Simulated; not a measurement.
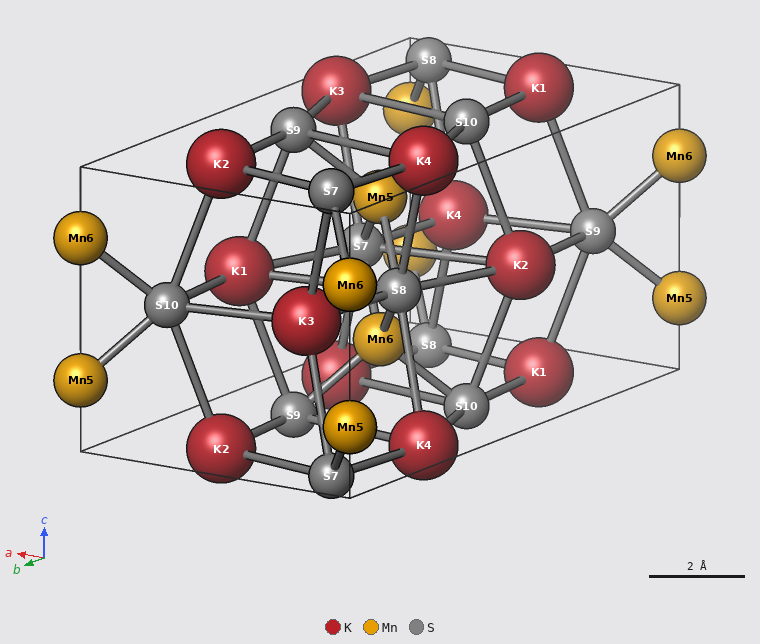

The structure (ball-and-stick view of the cell 2 times as large as that of the calculation, set on its symmetry axes, seen at an oblique angle; atoms are numbered from 1 in the order of the input).

**Single-point calculation, with input and output: K₂MnS₂**

System: K₂MnS₂ (Ibam, 10 atoms in the cell).
Method: DFT r2SCAN, scalar-relativistic, plane waves, PAW, spin-polarised.

The structure derives from an entry of the Crystallography Open Database. Figures and captions count atoms from 1; the log counts them from 0 in places.

### Input file
```yaml
crystal:
  lattice:
    - [-3.4384325465, 6.3238181718, 3.1336859239]
    - [3.4384325465, -6.3238181718, 3.1336859239]
    - [3.4384325465, 6.3238181718, -3.1336859239]
  atoms:
    - { symbol: K, position: [0.1472991003, 0.3416960147, 0.488995115] }
    - { symbol: K, position: [0.8527008997, 0.6583039853, 0.511004885] }
    - { symbol: K, position: [0.3527008997, 0.8416960147, 0.1943969144] }
    - { symbol: K, position: [0.6472991003, 0.1583039853, 0.8056030856] }
    - { symbol: Mn, position: [0.25, 0.25, 0.0], spin: 5.0 }
    - { symbol: Mn, position: [0.75, 0.75, 0.0], spin: -5.0 }
    - { symbol: S, position: [0.8969377164, 0.1950328504, 0.0919705668] }
    - { symbol: S, position: [0.1030622836, 0.8049671496, 0.9080294332] }
    - { symbol: S, position: [0.6030622836, 0.6950328504, 0.298095134] }
    - { symbol: S, position: [0.3969377164, 0.3049671496, 0.701904866] }
basis:
  ecutwfc: 500
  ecutrho_ratio: 4
kpoints:
  mp_grid: { grid: [4, 4, 4] }
hamiltonian:
  xc: r2scan
scf:
  occupations: { method: gaussian, width: 0.05 }
  lower_state_search: "off"
output:
  forces: true
  stress: true
  eigenvalues: true
  populations: true
magnetization:
  spin_polarized: true
```

Run on 8 threads of AMD EPYC (Zen 3), 189 GiB of memory available, shared host.

Launch command:
```bash
dft run input.yaml --threads 8 --pin off --max-ram 22528MiB --backend cpu --events-out ev --progress --plain --runs-dir out
```

### The program's output
```
Engine: dft, x86_64-unknown-linux-gnu
Pseudopotentials: kind: paw
Pseudopotential: K, paw, valence charge 9, recommended cutoff 500 eV (meta_gga), K.paw
Pseudopotential: Mn, paw, valence charge 15, recommended cutoff 500 eV (meta_gga), Mn.paw
Pseudopotential: S, paw, valence charge 6, recommended cutoff 500 eV (meta_gga), S.paw
Functional definition: r2SCAN
  parameter k0 = 0.174
  parameter k1 = 0.065
  parameter a1 = 4.9479
  exchange = r2scan_x(k0 = k0, k1 = k1, a1 = a1)
  correlation = r2scan_c
Crystal: 10 atoms, lattice volume = 272.556 Å³
Basis set: ecut = 500 eV, 6921 PW (Γ), exchange–correlation on 240×240×240 points (64 copies of the dense FFT grid, shifted against one another)
Bands: 60, of which v1, the nominal top of the filled ones, is band 45 counted from 1 (44 counted from 0)
Symmetry: 4 space group operations
Space group: I222 (ITA 23), of the structure as read, at distance tolerance 6.5e-5 Å
Magnetic group: BNS 72.545 (UNI 643), of the structure as read, at distance tolerance 6.5e-5 Å
k-points: 18 of 64 (time reversal used)
Non-local potential: K, projectors of the file, l = 0: 3, l = 1: 2, l = 2: 2
Non-local potential: Mn, projectors of the file, l = 0: 3, l = 1: 2, l = 2: 3, l = 3: 1
Non-local potential: S, projectors of the file, l = 0: 2, l = 1: 2, l = 2: 2
PAW form: soft (Blöchl's): semilocal exchange-correlation on the pseudo side does not see the compensation charge
PAW frozen core: K, regenerated for the run's functional (the file was generated under x = pbe(κ = 0.804, μ = 0.2195149727645171), c = pbe(β = 0.06672455060314922))
PAW frozen core: Mn, regenerated for the run's functional (the file was generated under x = pbe(κ = 0.804, μ = 0.2195149727645171), c = pbe(β = 0.06672455060314922))
PAW frozen core: S, regenerated for the run's functional (the file was generated under x = pbe(κ = 0.804, μ = 0.2195149727645171), c = pbe(β = 0.06672455060314922))
PAW one-centre angular grid: K, 302 points (default); XC on 160 Gauss nodes
PAW one-centre angular grid: Mn, 590 points (default); XC on 160 Gauss nodes
PAW one-centre angular grid: S, 302 points (default); XC on 160 Gauss nodes
Initial density: superposition of atomic densities (chi_scale 0.1, normalization cell, long waves kept (reshape's long-wave potential 0.03 eV rms))
Starting moments: Σ|m| = 10 μB on 2 of 10 sites
Starting magnetic order: antiferromagnet; an inversion exchanges its spin sublattices: spin-degenerate at every k-point
Initial wavefunctions: pseudopotential atomic-orbital guess
Functional: x = r2scan, c = r2scan; τ floored in thin density (d = 2e-4 eV/Å³)
SCF iter   1: F=-17613.480535 eV  HF=-17614.700668 eV  |F-HF|=1.22e0  |Δ(HF+E_count)|=         —  Δρ=1.86e-2 (↑1.86e-2 ↓1.86e-2)  dr2=3.02e0  dr2_τ=3.33e-2  dr2_m=1.20e-1  M=0.000 μB ∫|m|=9.300 μB  β_m=0.30  ethr=3.10e-3  ⟨swp⟩=8.2  Hψ=9399  notcnv=0  defer=14
preconditioner: auto → Resta (q_TF=auto, 2.268 Å⁻¹)  ε∞=3.2  [insulator: Δε(μ)=2.662 eV  Ē_g=12.451 eV  σ=0.050 eV  W_gap=1.00  n_scr=60 (ndim 8)  ℏωp=18.3 eV  f_vac=0.000  D(μ)=0.00/eV (n_scr^D=0)  ε∞_Penn≈3.2]
spin=Collinear: Resta preconditioning applied to the charge; magnetization (m = ρ↑ − ρ↓) channel mixes plain (no charge-response kernel on spin).
SCF iter   2: F=-17614.317502 eV  HF=-17614.588214 eV  |F-HF|=2.71e-1  |Δ(HF+E_count)|=   1.12e-1  Δρ=1.22e-2 (↑1.22e-2 ↓1.22e-2)  dr2=1.16e0  dr2_τ=1.42e-2  dr2_m=1.50e-1  M=0.000 μB ∫|m|=9.410 μB  β_m=0.30  ethr=3.10e-3  ⟨swp⟩=2.6  Hψ=3788  notcnv=0  defer=348
Mixer restart at iter 2: flushing history
spin-set hold released at iteration 2 (the charge has settled, or the pull on large starting moments outlasts its swing): the magnetisation degrees of freedom join the quasi-Newton model from the next iteration; the mixer history was flushed
SCF iter   3: F=-17614.497653 eV  HF=-17614.574581 eV  |F-HF|=7.69e-2  |Δ(HF+E_count)|=   1.36e-2  Δρ=8.93e-3 (↑8.93e-3 ↓8.93e-3)  dr2=5.82e-1  dr2_τ=6.20e-3  dr2_m=9.19e-2  M=0.000 μB ∫|m|=9.401 μB  β_m=0.30  ethr=1.29e-3  ⟨swp⟩=2.0  Hψ=2148  notcnv=0  defer=348  κ⁻¹=1.0e0(r=1)
SCF iter   4: F=-17614.638662 eV  HF=-17614.624690 eV  |F-HF|=1.40e-2  |Δ(HF+E_count)|=   5.01e-2  Δρ=2.89e-3 (↑2.89e-3 ↓2.89e-3)  dr2=5.00e-2  dr2_τ=8.89e-4  dr2_m=8.14e-3  M=0.000 μB ∫|m|=9.382 μB  β_m=0.30  ethr=6.47e-4  ⟨swp⟩=3.0  Hψ=3654  notcnv=0  defer=348  κ⁻¹=5.6e-3(r=2)
SCF iter   5: F=-17614.643656 eV  HF=-17614.639938 eV  |F-HF|=3.72e-3  |Δ(HF+E_count)|=   1.52e-2  Δρ=1.16e-3 (↑1.16e-3 ↓1.16e-3)  dr2=1.19e-2  dr2_τ=1.67e-4  dr2_m=7.70e-4  M=0.000 μB ∫|m|=9.381 μB  β_m=0.30  ethr=5.56e-5  ⟨swp⟩=2.7  Hψ=2774  notcnv=0  defer=348  κ⁻¹=1.8e-3(r=3)
SCF iter   6: F=-17614.645691 eV  HF=-17614.645048 eV  |F-HF|=6.43e-4  |Δ(HF+E_count)|=   5.11e-3  Δρ=3.29e-4 (↑3.29e-4 ↓3.29e-4)  dr2=1.02e-3  dr2_τ=1.10e-5  dr2_m=3.86e-5  M=0.000 μB ∫|m|=9.385 μB  β_m=0.30  ethr=1.32e-5  ⟨swp⟩=2.0  Hψ=2688  notcnv=0  defer=348  κ⁻¹=3.0e-4(r=4)
SCF iter   7: F=-17614.645803 eV  HF=-17614.645448 eV  |F-HF|=3.54e-4  |Δ(HF+E_count)|=   4.00e-4  Δρ=2.22e-4 (↑2.22e-4 ↓2.22e-4)  dr2=4.52e-4  dr2_τ=6.98e-6  dr2_m=2.69e-5  M=0.000 μB ∫|m|=9.385 μB  β_m=0.30  ethr=1.14e-6  ⟨swp⟩=1.0  Hψ=1994  notcnv=0  defer=348  κ⁻¹=1.9e-4(r=5)
SCF iter   8: F=-17614.645868 eV  HF=-17614.645849 eV  |F-HF|=1.86e-5  |Δ(HF+E_count)|=   4.01e-4  Δρ=7.49e-5 (↑7.49e-5 ↓7.49e-5)  dr2=4.42e-5  dr2_τ=1.03e-6  dr2_m=1.58e-6  M=0.000 μB ∫|m|=9.386 μB  β_m=0.30  ethr=5.02e-7  ⟨swp⟩=2.0  Hψ=3288  notcnv=0  defer=348  κ⁻¹=8.0e-6(r=6)
SCF iter   9: F=-17614.645902 eV  HF=-17614.645900 eV  |F-HF|=2.17e-6  |Δ(HF+E_count)|=   5.05e-5  Δρ=3.05e-5 (↑3.05e-5 ↓3.05e-5)  dr2=7.48e-6  dr2_τ=1.63e-7  dr2_m=2.56e-7  M=0.000 μB ∫|m|=9.386 μB  β_m=0.30  ethr=4.91e-8  ⟨swp⟩=2.0  Hψ=3324  notcnv=0  defer=348  κ⁻¹=2.9e-6(r=7)
SCF iter  10: F=-17614.645904 eV  HF=-17614.645903 eV  |F-HF|=1.02e-6  |Δ(HF+E_count)|=   3.46e-6  Δρ=1.19e-5 (↑1.19e-5 ↓1.19e-5)  dr2=9.57e-7  dr2_τ=1.55e-8  dr2_m=2.91e-8  M=0.000 μB ∫|m|=9.386 μB  β_m=0.30  ethr=8.31e-9  ⟨swp⟩=2.0  Hψ=2940  notcnv=0  defer=348  κ⁻¹=6.3e-7(r=8)
SCF iter  11: F=-17614.645904 eV  HF=-17614.645904 eV  |F-HF|=3.74e-7  |Δ(HF+E_count)|=   7.72e-7  Δρ=7.43e-6 (↑7.43e-6 ↓7.43e-6)  dr2=3.55e-7  dr2_τ=6.44e-9  dr2_m=9.69e-9  M=0.000 μB ∫|m|=9.385 μB  β_m=0.30  ethr=1.06e-9  ⟨swp⟩=2.2  Hψ=3059  notcnv=0  defer=348  κ⁻¹=2.0e-7(r=8)
SCF iter  12: F=-17614.645905 eV  HF=-17614.645904 eV  |F-HF|=8.47e-9  |Δ(HF+E_count)|=   4.42e-7  Δρ=1.38e-6 (↑1.38e-6 ↓1.38e-6)  dr2=1.39e-8  dr2_τ=2.23e-10  dr2_m=1.59e-10  M=0.000 μB ∫|m|=9.385 μB  ethr=1.11e-10  ⟨swp⟩=12.1  Hψ=11875  notcnv=0
SCF 1 converged in 12 iterations: F = -17614.645905 eV  dr2 = 1.39e-8
  greatest PAW one-centre occupation: 1.005 electrons in one spin orbital (limit 2), on the Mn atom at site 5 (counted from 0), in its partial waves of l = 1
```

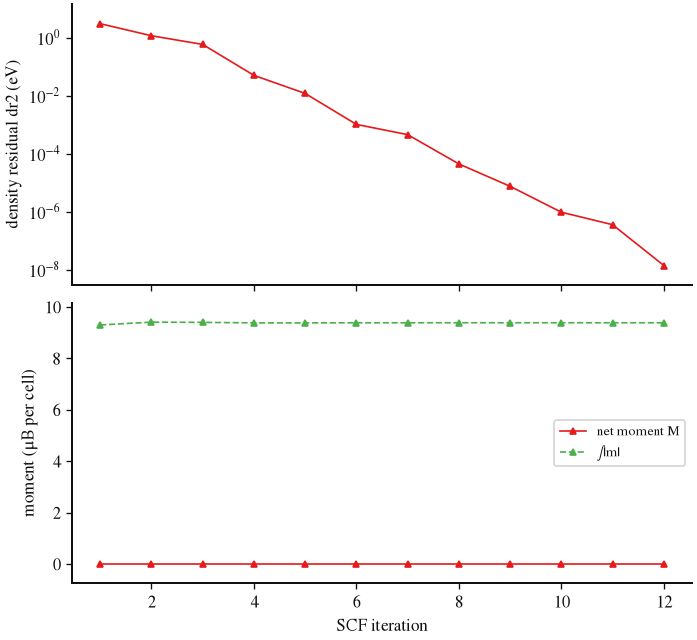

Convergence of the self-consistent field: density residual dr2 and magnetic moment against the SCF iteration. The residual falls at every step. The net moment stays at 0.0 μB per cell.

```
this state was not tested for a lower state beside it, because the mixer in use, unlike msr1, does not test its closes by its own steps (another_mixer; see scf.mixing.algorithm and scf.lower_state_search)
SCF converged after 12 iterations
Magnetization: 0.0000 μB (45.0000 up, 45.0000 down)
Absolute magnetization: 9.3871 μB (∫|ρ↑−ρ↓|, with the PAW one-centre terms)
Spin contamination: 4.8551 ħ² per cell (⟨S²⟩ above its minimum at these occupations)
Per-site moments (μB) at R_I (Å): [(5.805862491418163e-10, 1.306562892810448), (5.805851672585925e-10, 1.3065628928104471), (5.805876252912323e-10, 1.306562892810448), (5.805865898468028e-10, 1.3065628928104474), (4.117675609694222, 1.0064451242346915), (-4.117675609079506, 1.0064451242346915), (9.220595024577193e-10, 1.0064451242346917), (9.220590907217132e-10, 1.0064451242346915), (9.220607015894107e-10, 1.0064451242346917), (9.220613191277775e-10, 1.0064451242346915)]
Free energy (F): -17614.645905 eV
Harris-Foulkes:  -17614.645904 eV  (|F-HF|=8.47e-9)
Internal energy: -17614.645905 eV  (E = F + TS)
E sigma→0 (E₀):  -17614.645905 eV
Fermi energy:    5.854999 eV
--- Per-component energies (eV) ---
  E_band       = -1243.842395
  E_kinetic    = 2043.281339
  E_local      = -9544.532841  (includes V_loc(G=0)·N_el)
  E_nonlocal   = 669.173281
  E_hartree    = 3858.557241
  E_xc         = -1119.826983
  E_vxc        = -1442.575964  (∫ρ·V_xc dr)
  E_paw        = -8223.755629  (= ΣΔE_a)
  E_vpaw       = -770.850986  (= ΣTr[D̂ρ^β])
  E_aug_tail   = -0.000014  (compensation charges beyond the density's cutoff)
  E_vtau       = 84.544485  (kinetic-family band-sum trace: ∫τ·v_τ [+ j·A + Jᵃ·Aᵃ] dr)
  E_ewald      = -5295.752405
  E_core_change = -1.789894  (= ΣΔE_core)
  E_smearing   = -0.000000  (= −TS)
  E_closure    = 0.000000  (closes the sum)
  Σ components = -17614.645905   (vs F -17614.645905, Δ=0.00e0)
--- Forces (eV/Å), atoms counted from 1 ---
  atom   1  K     -0.00371206    -0.00572399     0.00000000
  atom   2  K      0.00371206     0.00572399     0.00000000
  atom   3  K     -0.00371206     0.00572399    -0.00000000
  atom   4  K      0.00371206    -0.00572399    -0.00000000
  atom   5  Mn    -0.00000000     0.00000000     0.00000000
  atom   6  Mn     0.00000000     0.00000000    -0.00000000
  atom   7  S     -0.14008290     0.12847229     0.00000001
  atom   8  S      0.14008290    -0.12847229     0.00000001
  atom   9  S     -0.14008290    -0.12847229    -0.00000001
  atom  10  S      0.14008290     0.12847229    -0.00000001
  max |Σ_I F_I| component: 0.00e0 eV/Å
--- Stress (GPa, compression-positive) ---
       -0.444466       0.000000       0.000000
        0.000000      -0.380084      -0.000000
        0.000000      -0.000000      -1.644282
  P = ⅓ Tr σ = -0.8229 GPa (-8.229 kbar)
--- Band table (eV; the first three rows and the last of 36) ---
  k-point 0 ↑: bands = ["-79.5745", "-73.6111", "-47.0724", "-47.0671", "-47.0497", "-41.1318", "-41.1247", "-41.1180", "-26.5253", "-26.5125", "-26.5007", "-26.4987", "-9.3957", "-9.3555", "-9.3447", "-9.3283", "-9.3182", "-9.3030", "-9.2974", "-9.2456", "-9.2367", "-9.1952", "-9.1880", "-9.1745", "-7.6879", "-7.1426", "-7.0976", "-7.0407", "0.6350", "1.1228", "1.3805", "1.4221", "1.5776", "1.6701", "1.9807", "2.4819", "2.4838", "2.6398", "2.7846", "3.0065", "3.3713", "3.4455", "3.9840", "4.2806", "4.3519", "7.2591", "7.6866", "7.9079", "7.9135", "7.9280", "7.9819", "9.2468", "9.4516", "9.9389", "10.0879", "10.3770", "10.4555", "10.5428", "10.7937", "11.0096"]
  k-point 1 ↑: bands = ["-79.5745", "-73.6111", "-47.0724", "-47.0671", "-47.0497", "-41.1318", "-41.1247", "-41.1180", "-26.5236", "-26.5144", "-26.5003", "-26.4988", "-9.3921", "-9.3825", "-9.3604", "-9.3563", "-9.3279", "-9.2965", "-9.2732", "-9.2398", "-9.2295", "-9.2061", "-9.1940", "-9.1777", "-7.5838", "-7.1371", "-7.0899", "-7.0672", "0.6385", "1.1191", "1.3409", "1.3867", "1.5724", "1.6672", "1.9236", "2.4229", "2.4786", "2.6341", "2.7282", "3.0025", "3.4028", "3.5352", "3.9640", "4.1358", "4.3026", "7.6146", "7.7328", "7.8595", "7.9105", "7.9440", "8.1874", "9.3624", "9.5271", "9.9128", "10.0735", "10.1269", "10.4780", "10.6476", "11.0177", "11.1923"]
  k-point 2 ↑: bands = ["-79.5745", "-73.6111", "-47.0724", "-47.0671", "-47.0497", "-41.1318", "-41.1247", "-41.1180", "-26.5206", "-26.5176", "-26.5001", "-26.4989", "-9.4129", "-9.3848", "-9.3690", "-9.3620", "-9.3419", "-9.3236", "-9.2423", "-9.2304", "-9.2233", "-9.2156", "-9.2065", "-9.1734", "-7.4624", "-7.1310", "-7.1292", "-7.0680", "0.6573", "1.1168", "1.2534", "1.3822", "1.5570", "1.6606", "1.8856", "2.3643", "2.4626", "2.5662", "2.7753", "2.9759", "3.4280", "3.6079", "3.9464", "4.0322", "4.2572", "7.7203", "7.8267", "7.8326", "7.8657", "7.9056", "9.0109", "9.2220", "9.7065", "9.8093", "9.9094", "10.0975", "10.3287", "10.9143", "11.1652", "11.2069"]
  k-point 17 ↓: bands = ["-79.5745", "-73.6111", "-47.0724", "-47.0671", "-47.0497", "-41.1318", "-41.1247", "-41.1180", "-26.5220", "-26.5157", "-26.5000", "-26.4995", "-9.4150", "-9.3843", "-9.3367", "-9.3279", "-9.3110", "-9.3005", "-9.2571", "-9.2488", "-9.2291", "-9.2075", "-9.2059", "-9.1953", "-7.4800", "-7.1867", "-7.1355", "-7.1292", "0.7183", "1.1143", "1.2119", "1.3976", "1.5685", "1.5810", "2.0808", "2.4407", "2.4833", "2.8726", "2.8925", "3.0001", "3.2418", "3.6760", "3.9098", "4.1043", "4.2455", "7.5316", "7.7206", "7.7306", "7.9161", "7.9673", "8.8472", "8.9365", "9.0330", "9.2330", "9.7264", "9.7736", "10.0196", "10.1888", "11.5405", "11.5956"]
--- Löwdin populations: 10 sites ---
  site symbol       q [e]    m [muB]
     0      K      8.2747     0.0000
     1      K      8.2747     0.0000
     2      K      8.2747     0.0000
     3      K      8.2747     0.0000
     4     Mn     14.0075     4.4507
     5     Mn     14.0075    -4.4507
     6      S      7.0701     0.0000
     7      S      7.0701     0.0000
     8      S      7.0701     0.0000
     9      S      7.0701     0.0000
  spilling = 0.006730 (of n_electrons = 90.000000)
```

### File populations.tsv
```
# site	symbol	l	j	q_up	q_dn
# orbitals = lowdin
# n_electrons = 90.000000
# spilling = 0.006730
0	K	0_3S	-	0.993706	0.993706
0	K	0_4S	-	0.149702	0.149702
0	K	1_3P	-	2.993932	2.993932
1	K	0_3S	-	0.993706	0.993706
1	K	0_4S	-	0.149702	0.149702
1	K	1_3P	-	2.993932	2.993932
2	K	0_3S	-	0.993706	0.993706
2	K	0_4S	-	0.149702	0.149702
2	K	1_3P	-	2.993932	2.993932
3	K	0_3S	-	0.993706	0.993706
3	K	0_4S	-	0.149702	0.149702
3	K	1_3P	-	2.993932	2.993932
4	Mn	0_3S	-	0.999300	0.999419
4	Mn	0_4S	-	0.303231	0.246550
4	Mn	1_3P	-	2.999000	2.998268
4	Mn	2_3D	-	4.927607	0.534166
5	Mn	0_3S	-	0.999419	0.999300
5	Mn	0_4S	-	0.246550	0.303231
5	Mn	1_3P	-	2.998268	2.999000
5	Mn	2_3D	-	0.534166	4.927607
6	S	0_3S	-	0.906500	0.906500
6	S	1_3P	-	2.628563	2.628563
7	S	0_3S	-	0.906500	0.906500
7	S	1_3P	-	2.628563	2.628563
8	S	0_3S	-	0.906500	0.906500
8	S	1_3P	-	2.628563	2.628563
9	S	0_3S	-	0.906500	0.906500
9	S	1_3P	-	2.628563	2.628563
```

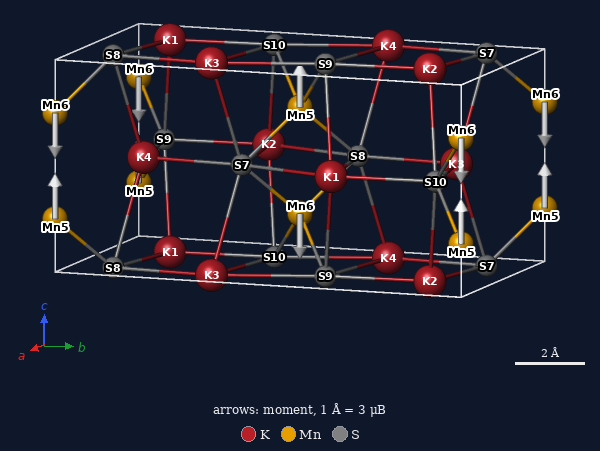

Magnetic moments of the sites as white arrows (ball-and-stick view of the cell 2 times as large as that of the calculation, set on its symmetry axes, seen slightly off an axis; atoms are numbered from 1 in the order of the input); small moments hardly show. The run is collinear, so the axis drawn is arbitrary. Site moments: Mn5 (4.12 μB); Mn6 (−4.12 μB). They are counted near the atoms and needn't add up to the moment of the cell.

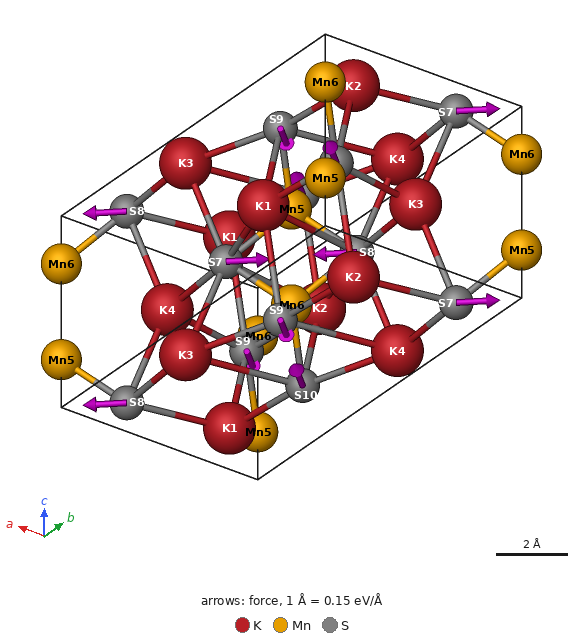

Forces on the atoms as pink arrows (ball-and-stick view of the cell 2 times as large as that of the calculation, set on its symmetry axes, seen at an oblique angle; atoms are numbered from 1 in the order of the input); the smallest are left out. The largest act on all 4 S atoms (0.19 eV/Å). The geometry is not a stationary point of this energy.

### Key numbers

| quantity | value |
| --- | --- |
| outcome | converged |
| space group (tolerance 0.01 Å) | Ibam (72) |
| electrons treated | 90 |
| free energy | −17614.6459 eV |
| Fermi energy | 5.855 eV |
| gap on the k-point mesh | 2.81 eV |
| net moment of the cell | 0.00 μB |
| integrated absolute moment | 9.39 μB |
| pressure | −0.82 GPa |
| largest force (length of the vector) | 0.190 eV/Å |
| wall time | 52 s (CPU time 5.7 min) |
| peak memory | 2.2 GiB |

### Notes

Warnings of the run: the state was not tested for a lower one. Semilocal DFT without U tends to delocalise the d electrons of such compounds and to underestimate the gap.
